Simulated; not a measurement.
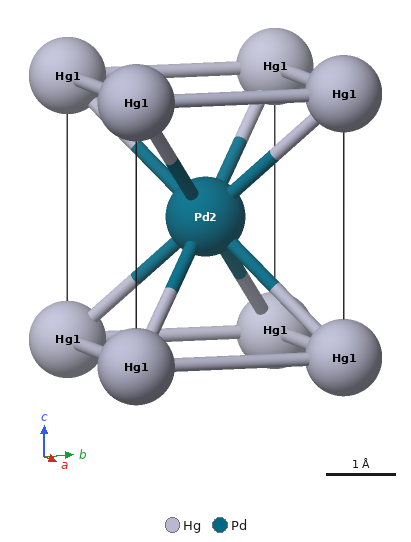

Figure 1. The structure as given in the input (ball-and-stick view of the cell of the calculation, seen slightly off an axis; atoms are numbered from 1 in the order of the input). An atom can appear more than once, as a periodic image. Near neighbours in the periodic cell (some may lie outside the picture): Hg has 4 Hg at 3.18 Å and 8 Pd at 2.97 Å; Pd has 8 Hg at 2.97 Å and 4 Pd at 3.18 Å.

## Single-point calculation of HgPd

The run: single-point calculation of HgPd (P4/mmm, 2 atoms in the cell). Method and program: DFT PBEsol, scalar-relativistic, plane waves, PAW, no spin polarisation.

The structure derives from an entry of the Crystallography Open Database. It belongs to a series of runs on one base structure; here: strain +0.050 along x and y, +0.050 along z, atoms carried along. Figures and captions count atoms from 1; the log counts them from 0 in places.

## Input
```yaml
crystal:
  lattice:
    - [3.1814501853, 0.0, 0.0]
    - [0.0, 3.1814501853, 0.0]
    - [0.0, 0.0, 3.8766]
  atoms:
    - { symbol: Hg, position: [0.0, 0.0, 0.0] }
    - { symbol: Pd, position: [0.5, 0.5, 0.5] }
basis:
  ecutwfc: 420
kpoints:
  mp_grid: { grid: [16, 16, 14] }
hamiltonian:
  xc: pbesol
scf:
  occupations: { method: gaussian, width: 0.15 }
output:
  forces: true
  stress: true
  eigenvalues: true
  write_density: true
  write_potential: true
  elf: true
  volumetric_format: npy
```

Machine: 1 thread of Arm Neoverse V1, 24 GiB of memory available, shared host.

Run as:
```bash
dft run input.yaml --threads 1 --pin off --max-ram 2560MiB --backend cpu --events-out ev --progress --plain --runs-dir out
```

## What the program printed
```
Engine: dft, aarch64-unknown-linux-gnu
Pseudopotentials: kind: paw
Pseudopotential: Hg, paw, valence charge 20, recommended cutoff 420 eV (normal), Hg.paw
Pseudopotential: Pd, paw, valence charge 18, recommended cutoff 420 eV (normal), Pd.paw
Functional definition: PBEsol
  exchange = pbesol_x
  correlation = pbesol_c
Crystal: 2 atoms, lattice volume = 39.237 Å³
Basis set: ecut = 420 eV, 781 PW (Γ), exchange–correlation on 48×48×54 points (8 copies of the dense FFT grid, shifted against one another)
Bands: 23, of which v1, the nominal top of the filled ones, is band 19 counted from 1 (18 counted from 0)
Symmetry: 16 space group operations
Space group: P4/mmm (ITA 123), of the structure as read, at distance tolerance 3.4e-5 Å
k-points: 360 of 3584
Non-local potential: Hg, projectors of the file, l = 0: 3, l = 1: 2, l = 2: 2, l = 3: 1
Non-local potential: Pd, projectors of the file, l = 0: 2, l = 1: 2, l = 2: 2, l = 3: 1
PAW form: soft (Blöchl's): semilocal exchange-correlation on the pseudo side does not see the compensation charge
PAW frozen core: Hg, regenerated for the run's functional, and the local potential with it (the file was generated under x = pbe(κ = 0.804, μ = 0.2195149727645171), c = pbe(β = 0.06672455060314922))
PAW frozen core: Pd, regenerated for the run's functional, and the local potential with it (the file was generated under x = pbe(κ = 0.804, μ = 0.2195149727645171), c = pbe(β = 0.06672455060314922))
PAW one-centre angular grid: Hg, 590 points (default); XC on 64 Gauss nodes
PAW one-centre angular grid: Pd, 590 points (default); XC on 64 Gauss nodes
Initial density: superposition of atomic densities (neutral atoms: chi_scale 0, normalization atom), corrected by the library's trained network
Initial wavefunctions: pseudopotential atomic-orbital guess
Functional: x = pbesol(κ = 0.804, μ = 0.12345679012345678), c = pbesol(β = 0.046)
SCF iter   1: F=—  HF=-20574.906909 eV  |F-HF|=—  |Δ(HF+E_count)|=         —  Δρ=1.25e-2  dr2=7.30e-2  ethr=1.77e-3  ⟨swp⟩=5.0  Hψ=32333  notcnv=0
preconditioner: auto → Kerker (q_TF=auto, 2.714 Å⁻¹)  [metal: Δε(μ)=0.011 eV  Ē_g=10.122 eV  σ=0.150 eV  W_gap=0.04  n_scr=14 (ndim 8)  ℏωp=27.8 eV  f_vac=0.000  D(μ)=0.65/eV (n_scr^D=2)]
SCF iter   2: F=—  HF=-20574.894083 eV  |F-HF|=—  |Δ(HF+E_count)|=   1.28e-2  Δρ=2.90e-3  dr2=1.88e-3  ethr=1.92e-4  ⟨swp⟩=2.0  Hψ=12414  notcnv=0
SCF iter   3: F=—  HF=-20574.893792 eV  |F-HF|=—  |Δ(HF+E_count)|=   2.90e-4  Δρ=1.46e-3  dr2=5.65e-4  ethr=4.94e-6  ⟨swp⟩=2.2  Hψ=13345  notcnv=0
SCF iter   4: F=—  HF=-20574.893664 eV  |F-HF|=—  |Δ(HF+E_count)|=   1.28e-4  Δρ=5.69e-4  dr2=1.11e-4  ethr=1.49e-6  ⟨swp⟩=1.0  Hψ=8254  notcnv=0
SCF iter   5: F=—  HF=-20574.893635 eV  |F-HF|=—  |Δ(HF+E_count)|=   2.91e-5  Δρ=1.14e-4  dr2=6.60e-6  ethr=2.93e-7  ⟨swp⟩=2.0  Hψ=10091  notcnv=0
SCF iter   6: F=—  HF=-20574.893622 eV  |F-HF|=—  |Δ(HF+E_count)|=   1.38e-5  Δρ=2.50e-5  dr2=4.54e-7  ethr=1.74e-8  ⟨swp⟩=2.4  Hψ=12923  notcnv=0
SCF iter   7: F=-20574.893621 eV  HF=-20574.893621 eV  |F-HF|=1.07e-8  |Δ(HF+E_count)|=   1.06e-7  Δρ=6.39e-6  dr2=2.21e-8  ethr=2.63e-10  ⟨swp⟩=7.7  Hψ=47185  notcnv=0
SCF 1 converged in 7 iterations: F = -20574.893621 eV  dr2 = 2.21e-8
  greatest PAW one-centre occupation: 1.000 electrons in one spin orbital (limit 2), on the Hg atom at site 0 (counted from 0), in its partial waves of l = 0
```

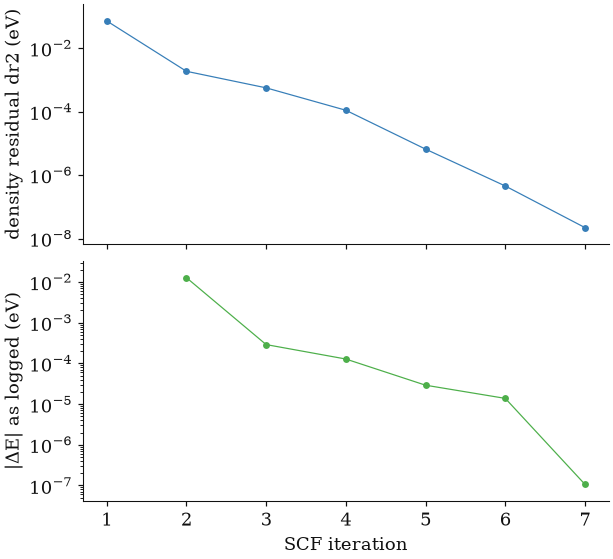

Figure 2. Convergence of the self-consistent field: density residual dr2 and size of the energy change against the SCF iteration. The residual falls at every step.

```
SCF converged after 7 iterations
Free energy (F): -20574.893621 eV
Harris-Foulkes:  -20574.893621 eV  (|F-HF|=1.07e-8)
Internal energy: -20574.885844 eV  (E = F + TS)
E sigma→0 (E₀):  -20574.889733 eV
Entropy (-TS):   -0.007777 eV (-3.889 meV/atom)
Fermi energy:    16.095508 eV
--- Per-component energies (eV) ---
  E_band       = -561.227770
  E_kinetic    = 1114.091005
  E_local      = -4354.276991  (includes V_loc(G=0)·N_el)
  E_nonlocal   = 296.909159
  E_hartree    = 1812.684028
  E_xc         = -384.587005
  E_vxc        = -470.163005  (∫ρ·V_xc dr)
  E_paw        = -13485.750552  (= ΣΔE_a)
  E_vpaw       = -773.153968  (= ΣTr[D̂ρ^β])
  E_aug_tail   = 0.001050  (compensation charges beyond the density's cutoff)
  E_ewald      = -5574.587714
  E_core_change = 0.631175  (= ΣΔE_core)
  E_smearing   = -0.007777  (= −TS)
  E_closure    = -0.000000  (closes the sum)
  Σ components = -20574.893621   (vs F -20574.893621, Δ=0.00e0)
--- Forces (eV/Å), atoms counted from 1 ---
  atom   1  Hg     0.00000000     0.00000000     0.00000000
  atom   2  Pd     0.00000000    -0.00000000    -0.00000000
  max |Σ_I F_I| component: 6.01e-29 eV/Å
--- Stress (GPa, compression-positive) ---
      -14.091092      -0.000000      -0.000000
       -0.000000     -14.091092      -0.000000
       -0.000000      -0.000000     -13.680339
  P = ⅓ Tr σ = -13.9542 GPa (-139.542 kbar)
--- Band table (eV; the first three rows and the last of 360) ---
  k-point 0: bands = ["-98.7656", "-67.6680", "-47.1453", "-47.1453", "-47.1318", "-33.4509", "-33.4078", "-33.4078", "7.5582", "8.3788", "8.6646", "9.5730", "9.5730", "9.9026", "13.3141", "13.7426", "14.7493", "14.7493", "14.8998", "18.8012", "23.1747", "23.6643", "23.6643"]
  k-point 1: bands = ["-98.7656", "-67.6680", "-47.1453", "-47.1453", "-47.1318", "-33.4511", "-33.4078", "-33.4078", "7.6065", "8.3856", "8.6946", "9.5754", "9.5754", "9.9054", "13.3003", "13.7242", "14.7155", "14.7155", "14.8942", "18.3366", "23.7388", "23.7825", "23.7825"]
  k-point 2: bands = ["-98.7656", "-67.6680", "-47.1452", "-47.1452", "-47.1319", "-33.4517", "-33.4078", "-33.4078", "7.7430", "8.4049", "8.7896", "9.5821", "9.5821", "9.9131", "13.2617", "13.6605", "14.6230", "14.6230", "14.8784", "17.3564", "24.1275", "24.1275", "25.0222"]
  k-point 359: bands = ["-98.7647", "-67.6634", "-47.1655", "-47.1655", "-47.1295", "-33.4473", "-33.4464", "-33.4464", "8.6109", "8.9440", "8.9440", "9.9927", "10.4524", "12.5855", "12.7903", "12.7903", "14.7020", "15.3405", "17.0274", "21.0366", "21.0366", "21.9460", "21.9460"]
```

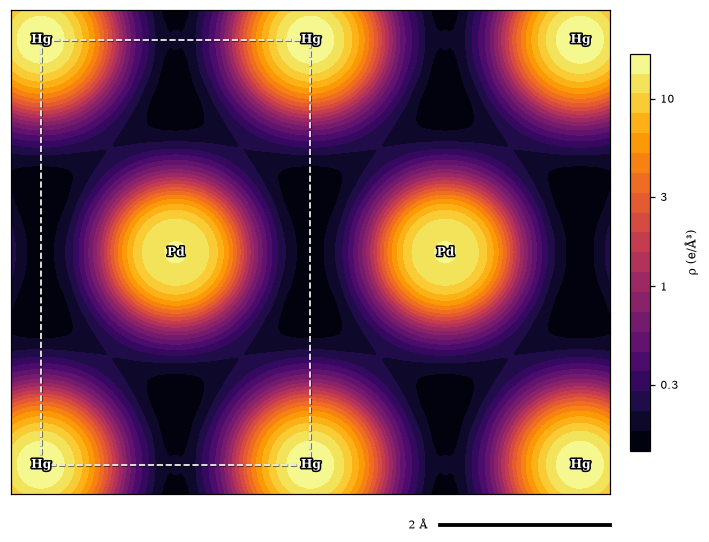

Figure 3. Valence charge density (pseudo) on the (011) plane of the conventional cell. Atoms in the plane: Hg and Pd. Hg–Pd (2.97 Å): the density is about 0.22 e/Å³ at the midpoint. Pd–Pd (3.18 Å): ρ at the midpoint is about 0.15 e/Å³. Hg–Hg (3.18 Å): the density is about 0.17 e/Å³ at the midpoint. Away from the nuclei the density in this plane falls to 0.13 e/Å³ at its lowest. The fields are those of the smooth PAW valence density.

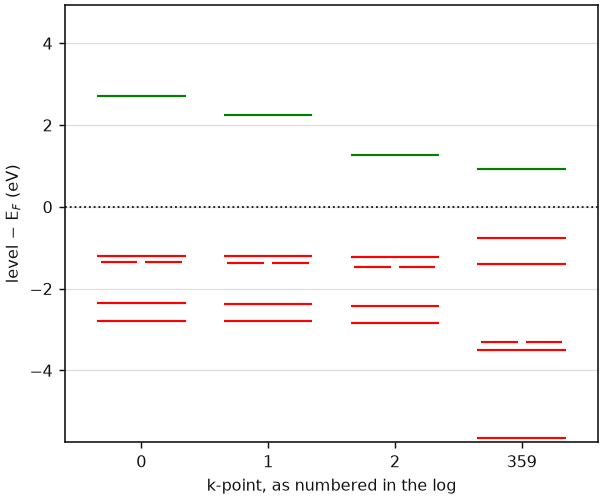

Figure 4. Kohn–Sham levels near the Fermi level (dotted) at the few k-points that the log prints; levels within 0.02 eV of each other stand side by side. The system is metallic on the full mesh.

## Results in brief

| quantity | value |
| --- | --- |
| outcome | converged |
| space group (tolerance 0.01 Å) | P4/mmm (123) |
| electrons treated | 38 |
| free energy | −20574.8936 eV |
| Fermi energy | 16.096 eV |
| gap on the k-point mesh | none (metallic) |
| pressure | −13.95 GPa |
| largest force (length of the vector) | under 0.001 eV/Å |
| wall time | 20 s |
| peak memory | 0.49 GiB |

## Remarks

Spin–orbit coupling is left out, which matters for Hg. The cell is under a tension of 14.0 GPa at this level, so it is not at its equilibrium volume.
